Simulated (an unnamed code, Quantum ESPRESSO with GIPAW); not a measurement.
**Shieldings and field gradients in CH4N2O**

Wanted: NMR shieldings and quadrupolar couplings for each site of CH4N2O.

Calculated with Quantum ESPRESSO with GIPAW 8.0dev (patched build); DFT, PBEsol, plane-wave PAW (pslibrary 1.0.0 recipes), scalar-relativistic, GIPAW; a patched development version of the program.

**1. Set-up**

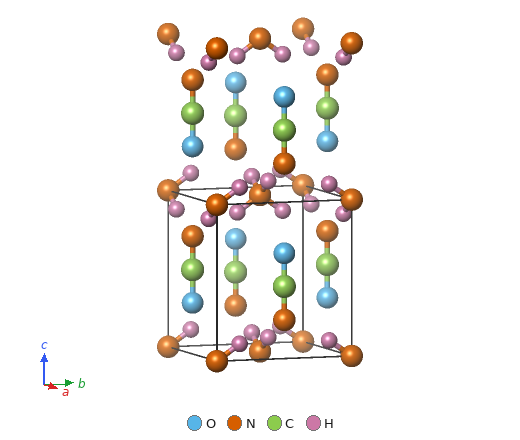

Start, viewed slightly off an axis; oxygen blue, nitrogen orange, carbon green, hydrogen pink. 1×1×2 cells are drawn. Some periodic images of atoms are drawn too.

The cell is a computed entry of the Materials Project; it need not be the form that is stable at ambient conditions.

This structure had its atoms relaxed beforehand (DFT, PBEsol, plane-wave PAW (pslibrary 1.0.0 recipes), Quantum ESPRESSO with GIPAW), starting from the database entry, since shieldings follow bond lengths closely.

**2. Self-consistent run**

GIPAW is a response on top of the ground state, so the wavefunctions come first. Their errors pass straight into the induced current, hence the tight threshold. No empty states are asked for: the response is solved without them. The mesh has a spacing of 0.37 Å⁻¹ at most. The PAW files were made with ld1.x from the pslibrary 1.0.0 recipes, with GIPAW reconstruction switched on.

Contents of scf.in:

```
&control
  calculation = 'scf'
  prefix = 'x'
  outdir = './tmp/'
  pseudo_dir = './'
/
&system
  ibrav = 0
  nat = 16
  ntyp = 4
  ecutwfc = 55
  ecutrho = 340
  nbnd = 24
/
&electrons
  conv_thr = 1.0d-10
  mixing_beta = 0.7
  electron_maxstep = 100
/
ATOMIC_SPECIES
  O 15.999 O.pbesol-n-kjpaw_psl.1.0.0-gipaw.UPF
  N 14.007 N.pbesol-n-kjpaw_psl.1.0.0-gipaw.UPF
  C 12.011 C.pbesol-n-kjpaw_psl.1.0.0-gipaw.UPF
  H 1.008 H.pbesol-kjpaw_psl.1.0.0-gipaw.UPF
CELL_PARAMETERS angstrom
  5.16188800 0.00000000 0.00000000
  0.00000000 5.16188800 0.00000000
  0.00000000 0.00000000 5.66413900
ATOMIC_POSITIONS crystal
  O 0.00000000 0.50000000 0.67317817
  O 0.50000000 0.00000000 0.32682183
  N 0.00000000 0.00000000 -0.00000000
  N 0.50000000 0.50000000 0.00000000
  N 0.00000000 0.50000000 0.24718045
  N 0.50000000 0.00000000 0.75281955
  C 0.50000000 0.00000000 0.53896844
  C 0.00000000 0.50000000 0.46103156
  H 0.50000000 0.33193697 0.89486053
  H -0.00000000 0.83193697 0.10513947
  H 0.66806303 0.50000000 0.10513947
  H 0.83193697 -0.00000000 0.89486053
  H 0.50000000 0.66806303 0.89486053
  H 0.16806303 0.00000000 0.89486053
  H -0.00000000 0.16806303 0.10513947
  H 0.33193697 0.50000000 0.10513947
K_POINTS automatic
  4 4 3 1 1 1
```

Run with:

```bash
mpirun -np 4 pw.x -nk 4 -in scf.in > scf.out
```

Log:

```text
[...]
as large as its charge; the limit is 4.5
     Functions over the limit replaced by smooth ones with the moment of the charge, as mend_augmentation asks: 2
     This moves results (see INPUT_PW). Waves and levels in the save fit builds from 8.0dev_s219 on
     using ibrav=0 with symmetry is DISCOURAGED, use correct ibrav instead

     bravais-lattice index     =            0
     lattice parameter (alat)  =       9.7546  a.u.
     unit-cell volume          =    1018.4686 (a.u.)^3
     number of atoms/cell      =           16
     number of atomic types    =            4
     number of electrons       =        48.00
     number of Kohn-Sham states=           24
     kinetic-energy cutoff     =      55.0000  Ry
     charge density cutoff     =     340.0000  Ry
     scf convergence threshold =      1.0E-10
     mixing beta               =       0.7000
     number of iterations used =            8  plain     mixing
     Exchange-correlation= SLA-PW-PSX-PSC
                           (   1   4  10   8   0   0   0)
[...]
O                 6.00    15.99900     O ( 1.00)
     N                 5.00    14.00700     N ( 1.00)
     C                 4.00    12.01100     C ( 1.00)
     H                 1.00     1.00800     H ( 1.00)

     16 Sym. Ops., with inversion, found ( 8 have fractional translation)
[...]
number of k points=     6
[...]
Dense  grid:   107847 G-vectors     FFT dimensions: (  60,  60,  64)

     Smooth grid:    56191 G-vectors     FFT dimensions: (  48,  48,  54)

     Check: negative core charge=   -0.000008

     Initial potential from superposition of free atoms

     starting charge      47.9998, renormalised to      48.0000
     Starting wfcs are   40 randomized atomic wfcs

     Self-consistent Calculation

     iteration #  1     ecut=    55.00 Ry     beta= 0.70
     Davidson diagonalization with overlap
     ethr =  1.00E-02,  avg # of iterations =  2.0

     total energy              =    -238.42194214 Ry
     estimated scf accuracy    <       1.89418669 Ry

     iteration #  2     ecut=    55.00 Ry     beta= 0.70
     Davidson diagonalization with overlap
     ethr =  3.95E-03,  avg # of iterations =  3.3

     total energy              =    -239.08266169 Ry
     estimated scf accuracy    <       0.81581035 Ry

     iteration #  3     ecut=    55.00 Ry     beta= 0.70
     Davidson diagonalization with overlap
     ethr =  1.70E-03,  avg # of iterations =  3.3

     total energy              =    -239.22871874 Ry
     estimated scf accuracy    <       0.11058911 Ry

[...]
total energy              =    -239.27413979 Ry
[...]
iteration # 22     ecut=    55.00 Ry     beta= 0.70
     Davidson diagonalization with overlap
     ethr =  8.00E-13,  avg # of iterations =  6.0

     total energy              =    -239.27413979 Ry
     estimated scf accuracy    <          2.9E-10 Ry

     iteration # 23     ecut=    55.00 Ry     beta= 0.70
     Davidson diagonalization with overlap
     ethr =  6.09E-13,  avg # of iterations =  3.5

     End of self-consistent calculation
     [one-electron energies left out]

!    total energy              =    -239.27413979 Ry
     total all-electron energy =      -897.813827 Ry
     estimated scf accuracy    <          6.1E-11 Ry

     The total energy is the sum of the following terms:
     one-electron contribution =    -102.95697409 Ry
     hartree contribution      =      69.38608118 Ry
     xc contribution           =     -51.85984821 Ry
     ewald contribution        =     -93.18521091 Ry
     one-center paw contrib.   =     -60.65818776 Ry

     convergence has been achieved in  23 iterations
[...]
JOB DONE.
```

Run time: 20 s. Hardware: 4 MPI ranks of Arm Neoverse V2, shared host; peak memory 0.56 GiB.

It converged in 23 cycles to an estimated accuracy of 6e-11 Ry, on 6 irreducible k-points.

**3. Shieldings**

A uniform field breaks periodicity, so gipaw.x applies it as a wave of small q and takes the limit. It solves for the first-order states, builds the induced current and gets the field at each nucleus by Biot–Savart; the PAW spheres add what the smooth waves miss near the nuclei. pawproj makes the reconstruction use the PAW data sets' own projectors.

Contents of nmr.in:

```
&inputgipaw
  job = 'nmr'
  prefix = 'x'
  tmp_dir = './tmp/'
  restart_mode = 'from_scratch'
  verbosity = 'low'
  q_gipaw = 0.01
  spline_ps = .true.
  conv_threshold = 1.0d-11
  use_nmr_macroscopic_shape = .false.
  pawproj(1) = .true.
  pawproj(2) = .true.
  pawproj(3) = .true.
  pawproj(4) = .true.
/
```

Run with:

```bash
mpirun -np 4 gipaw.x -in nmr.in > nmr.out
```

Log:

```text
[banner, memory and clock lines left out]
[a note of our patched build left out]

     Parallelizing q-star over 1 images

     IMPORTANT: XC functional enforced from input :
     Exchange-correlation= PBESOL
                           (   1   4  10   8   0   0   0)
     Any further DFT definition will be discarded
     Please, verify this is what you really want

     In N.pbesol-n-kjpaw_psl.1.0.0-gipaw.UPF the largest augmentation function (projectors 1 and 4, L = 1) is 9.4 times
     as large as its charge; the limit is 4.5
     Functions over the limit replaced by smooth ones with the moment of the charge, as in the saved run: 2

     Check: negative core charge=   -0.000008
[...]
projs nearly linearly dependent: l=0  n1,n2= 1, 2  s=  0.99970544
[...]
alpha_pv=     40.8573 eV

     spline_ps is .false., expect some extrapolation errors

     q-space interpolation up to    66.00 Rydberg

     GIPAW job: nmr
     NMR macroscopic correction: no
[...]
Computing the magnetic susceptibility     isolve=0    ethr=  0.1000E-10
     Starting from scratch
     k-point #    1 of     6      pool #  1    cpu time:       0.7
[...]
End of magnetic susceptibility calculation

     f-sum rule (1st term):
           -46.1252          0.0000          0.0000
             0.0000        -46.1252          0.0000
             0.0000          0.0000        -46.1630

     f-sum rule (2nd term):
            -0.8375          0.0000          0.0000
             0.0000         -0.8375          0.0000
             0.0000          0.0000         -0.7970

     f-sum rule (should be   -46.9613):
           -46.9627          0.0000          0.0000
             0.0000        -46.9627          0.0000
             0.0000          0.0000        -46.9600

[... susceptibilities left out ...]
     Contributions to the NMR chemical shifts: -------------------------------

     Macroscopic shape contribution in ppm:                    0.00
             0.0000          0.0000          0.0000
             0.0000          0.0000          0.0000
             0.0000          0.0000          0.0000

     Core contribution in ppm:

     Atom  1  O   pos: (  0.000000  0.500000  0.738678)  core sigma:         270.50
     Atom  2  O   pos: (  0.500000  0.000000  0.358622)  core sigma:         270.50
     Atom  3  N   pos: (  0.000000  0.000000  0.000000)  core sigma:         235.22
     Atom  4  N   pos: (  0.500000  0.500000  0.000000)  core sigma:         235.22
     Atom  5  N   pos: (  0.000000  0.500000  0.271231)  core sigma:         235.22
     Atom  6  N   pos: (  0.500000  0.000000  0.826069)  core sigma:         235.22
     Atom  7  C   pos: (  0.500000  0.000000  0.591410)  core sigma:         199.99
     Atom  8  C   pos: (  0.000000  0.500000  0.505890)  core sigma:         199.99
     Atom  9  H   pos: (  0.500000  0.331937  0.981930)  core sigma:           0.00
     Atom 10  H   pos: (  0.000000  0.831937  0.115370)  core sigma:           0.00
     Atom 11  H   pos: (  0.668063  0.500000  0.115370)  core sigma:           0.00
     Atom 12  H   pos: (  0.831937  0.000000  0.981930)  core sigma:           0.00
     Atom 13  H   pos: (  0.500000  0.668063  0.981930)  core sigma:           0.00
     Atom 14  H   pos: (  0.168063  0.000000  0.981930)  core sigma:           0.00
     Atom 15  H   pos: (  0.000000  0.168063  0.115370)  core sigma:           0.00
     Atom 16  H   pos: (  0.331937  0.500000  0.115370)  core sigma:           0.00

     Bare contribution in ppm:

     Atom  1  O   pos: (  0.000000  0.500000  0.738678)  bare sigma:          51.22
[...]
Atom  2  O   pos: (  0.500000  0.000000  0.358622)  bare sigma:          51.22
[...]
Atom  3  N   pos: (  0.000000  0.000000  0.000000)  bare sigma:          36.80
[...]
Atom  4  N   pos: (  0.500000  0.500000  0.000000)  bare sigma:          36.80
[...]
Atom  5  N   pos: (  0.000000  0.500000  0.271231)  bare sigma:          19.40
[...]
Atom  6  N   pos: (  0.500000  0.000000  0.826069)  bare sigma:          19.40
[...]
Atom  7  C   pos: (  0.500000  0.000000  0.591410)  bare sigma:         -61.57
[...]
Atom  8  C   pos: (  0.000000  0.500000  0.505890)  bare sigma:         -61.57
[...]
Atom  9  H   pos: (  0.500000  0.331937  0.981930)  bare sigma:          14.66
[...]
Atom 10  H   pos: (  0.000000  0.831937  0.115370)  bare sigma:          14.66
[...]
Atom 11  H   pos: (  0.668063  0.500000  0.115370)  bare sigma:          14.66
[...]
Atom 12  H   pos: (  0.831937  0.000000  0.981930)  bare sigma:          14.66
[...]
Atom 13  H   pos: (  0.500000  0.668063  0.981930)  bare sigma:          14.66
[...]
Atom 14  H   pos: (  0.168063  0.000000  0.981930)  bare sigma:          14.66
[...]
Atom 15  H   pos: (  0.000000  0.168063  0.115370)  bare sigma:          14.66
[...]
Atom 16  H   pos: (  0.331937  0.500000  0.115370)  bare sigma:          14.66
[...]
Atom  3  N   pos: (  0.000000  0.000000  0.000000)  para_oo sigma:          -0.17
[...]
Atom  4  N   pos: (  0.500000  0.500000  0.000000)  para_oo sigma:          -0.17
[...]
Atom  5  N   pos: (  0.000000  0.500000  0.271231)  para_oo sigma:          -1.92
[...]
Atom  6  N   pos: (  0.500000  0.000000  0.826069)  para_oo sigma:          -1.92
[...]
Atom  7  C   pos: (  0.500000  0.000000  0.591410)  para_oo sigma:          -1.06
[...]
Atom  8  C   pos: (  0.000000  0.500000  0.505890)  para_oo sigma:          -1.06
[...]
Atom  9  H   pos: (  0.500000  0.331937  0.981930)  para_oo sigma:           0.00
[...]
Atom 10  H   pos: (  0.000000  0.831937  0.115370)  para_oo sigma:           0.00
[...]
Atom 11  H   pos: (  0.668063  0.500000  0.115370)  para_oo sigma:           0.00
[...]
Atom 12  H   pos: (  0.831937  0.000000  0.981930)  para_oo sigma:           0.00
[...]
Atom 13  H   pos: (  0.500000  0.668063  0.981930)  para_oo sigma:           0.00
[...]
Atom 14  H   pos: (  0.168063  0.000000  0.981930)  para_oo sigma:           0.00
[...]
Atom 15  H   pos: (  0.000000  0.168063  0.115370)  para_oo sigma:           0.00
[...]
Atom 16  H   pos: (  0.331937  0.500000  0.115370)  para_oo sigma:           0.00
[...]
Paramagnetic US L_R Q_R contribution in ppm:

     Atom  1  O   pos: (  0.000000  0.500000  0.738678)  para_lq sigma:        -209.95
[...]
Atom  2  O   pos: (  0.500000  0.000000  0.358622)  para_lq sigma:        -209.95
[...]
Atom  3  N   pos: (  0.000000  0.000000  0.000000)  para_lq sigma:         -46.57
[...]
Atom  4  N   pos: (  0.500000  0.500000  0.000000)  para_lq sigma:         -46.57
[...]
Atom  5  N   pos: (  0.000000  0.500000  0.271231)  para_lq sigma:         -51.95
[...]
Atom  6  N   pos: (  0.500000  0.000000  0.826069)  para_lq sigma:         -51.95
[...]
Atom  7  C   pos: (  0.500000  0.000000  0.591410)  para_lq sigma:         -27.32
[...]
Atom  8  C   pos: (  0.000000  0.500000  0.505890)  para_lq sigma:         -27.32
[...]
Atom  9  H   pos: (  0.500000  0.331937  0.981930)  para_lq sigma:           0.00
[...]
Atom 10  H   pos: (  0.000000  0.831937  0.115370)  para_lq sigma:           0.00
[...]
Atom 11  H   pos: (  0.668063  0.500000  0.115370)  para_lq sigma:           0.00
[...]
Atom 12  H   pos: (  0.831937  0.000000  0.981930)  para_lq sigma:           0.00
[...]
Atom 13  H   pos: (  0.500000  0.668063  0.981930)  para_lq sigma:           0.00
[...]
Atom 14  H   pos: (  0.168063  0.000000  0.981930)  para_lq sigma:           0.00
[...]
Atom 15  H   pos: (  0.000000  0.168063  0.115370)  para_lq sigma:           0.00
[...]
Atom 16  H   pos: (  0.331937  0.500000  0.115370)  para_lq sigma:           0.00
[...]
Total NMR chemical shifts in ppm: ---------------------------------------
     (adopting the Simpson convention for anisotropy and asymmetry)-----------

     Atom  1  O   pos: (  0.000000  0.500000  0.738678)  Total sigma:         184.81
           107.2556         -0.0000          0.0000
            -0.0000        107.2556         -0.0000
            -0.0000         -0.0000        339.9039

     O       1    anisotropy:    232.65    eta:    0.0000
[...]
Atom  2  O   pos: (  0.500000  0.000000  0.358622)  Total sigma:         184.81
[... its tensor is left out ...]
     Atom  3  N   pos: (  0.000000  0.000000  0.000000)  Total sigma:         191.48
           194.4048         -0.0000          0.0000
            -0.0000        194.4048          0.0000
             0.0000         -0.0000        185.6313

     N       3    anisotropy:     -8.77    eta:    0.0000
[...]
Atom  4  N   pos: (  0.500000  0.500000  0.000000)  Total sigma:         191.48
[... its tensor is left out ...]
     Atom  5  N   pos: (  0.000000  0.500000  0.271231)  Total sigma:         147.26
            74.0250         -0.0000          0.0000
            -0.0000         74.0250          0.0000
             0.0000          0.0000        293.7377

     N       5    anisotropy:    219.71    eta:    0.0000
[...]
Atom  6  N   pos: (  0.500000  0.000000  0.826069)  Total sigma:         147.26
[... its tensor is left out ...]
     Atom  7  C   pos: (  0.500000  0.000000  0.591410)  Total sigma:          27.34
           -83.8848         -0.0000         -0.0000
            -0.0000        -83.8848         -0.0000
            -0.0000          0.0000        249.7889

     C       7    anisotropy:    333.67    eta:    0.0000
[...]
Atom  8  C   pos: (  0.000000  0.500000  0.505890)  Total sigma:          27.34
[... its tensor is left out ...]
     Atom  9  H   pos: (  0.500000  0.331937  0.981930)  Total sigma:          15.62
             8.9317          0.0000          0.0000
             0.0000         25.6890         10.3396
             0.0000         11.6169         12.2451

     H       9    anisotropy:     24.33    eta:    0.1750
[...]
Atom 10  H   pos: (  0.000000  0.831937  0.115370)  Total sigma:          15.62
[... its tensor is left out ...]
     Atom 11  H   pos: (  0.668063  0.500000  0.115370)  Total sigma:          15.62
[... its tensor is left out ...]
     Atom 12  H   pos: (  0.831937  0.000000  0.981930)  Total sigma:          15.62
[... its tensor is left out ...]
     Atom 13  H   pos: (  0.500000  0.668063  0.981930)  Total sigma:          15.62
[... its tensor is left out ...]
     Atom 14  H   pos: (  0.168063  0.000000  0.981930)  Total sigma:          15.62
[... its tensor is left out ...]
     Atom 15  H   pos: (  0.000000  0.168063  0.115370)  Total sigma:          15.62
[... its tensor is left out ...]
     Atom 16  H   pos: (  0.331937  0.500000  0.115370)  Total sigma:          15.62
[... its tensor is left out ...]
```

Elapsed: 1.8 min, on 4 MPI ranks; peak memory 0.42 GiB; 7.2 min of CPU time.

The f-sum rule is met to 0.0014 of 47.0 (0.003 %). Converged shieldings require that this miss be small, but a small miss does not prove them. This build smooths some augmentation functions of the files as it reads them, which, it says, moves results; by how much was not measured here.

From the symmetric part of each tensor, with principal values σ11 ≤ σ22 ≤ σ33: σ_iso is their mean, the span is σ33 − σ11 and the skew 3(σ_iso − σ22)/span. (gipaw.x prints an anisotropy in another convention.)

| site | atom no. | atoms in cell | σ_iso (ppm) | span (ppm) | skew |
| --- | --- | --- | --- | --- | --- |
| O | 1 | 2 | 184.8 | 232.6 | 1.00 |
| N(1) | 3 | 2 | 191.5 | 8.8 | -1.00 |
| N(2) | 5 | 2 | 147.3 | 219.7 | 1.00 |
| C | 7 | 2 | 27.3 | 333.7 | 1.00 |
| H | 9 | 8 | 15.62 | 25.75 | 0.78 |

The macroscopic shape term is switched off. For a spherical sample the valence susceptibility of this run would add about 7 ppm to every site, a rough estimate, since the susceptibility converges slowly and lacks part of the PAW terms. Differences within the crystal don't depend on it, but shieldings of different compounds can't be compared to better than a few ppm without it.

An axis of order three or more runs through O, N(1), N(2) and C, so two principal values coincide and the skew is ±1. In this run the largest span is that of C (site symmetry 4mm), with principal values -83.9, -83.9 and 249.8 ppm. On O the most shielded direction lies along its short bond to C: a field along the bond can't mix the bonding orbital with those across it, so the paramagnetic term is smallest there. On N(2) the most shielded direction lies along its short bond to C: a field along the bond can't mix the bonding orbital with those across it, so the paramagnetic term is smallest there.

How the isotropic values are made up (ppm). The core part is that of the free atom's core; bare is the current of the smooth valence states; the last two are what the PAW spheres add to the diamagnetic and the paramagnetic current:

| site | core | bare | reconstruction, dia | reconstruction, para |
| --- | --- | --- | --- | --- |
| O | 270.5 | 51.2 | 17.4 | -154.3 |
| N(1) | 235.2 | 36.8 | 7.4 | -88.0 |
| N(2) | 235.2 | 19.4 | 6.3 | -113.7 |
| C | 200.0 | -61.6 | 4.7 | -115.8 |
| H | 0.0 | 14.7 | 1.0 | 0.0 |

(Part 1 of 2 ends here.)

[Banner, clock, file and message-heading lines were taken out of the pw.x and gipaw.x logs.]

[Logs are printed without paths, hosts, clocks, repeated set-up lines and the standing remarks that a program may print on its own settings, such as how far it seeks lower states.]

[Hosts, paths, dates, database ids (printed as entryN), source tags and the programs' standing remarks are cut or masked in the printed files.]

[Where no reference line passes its bar on scatter, no shift is given, so a measured shift of this compound may stand uncompared.]
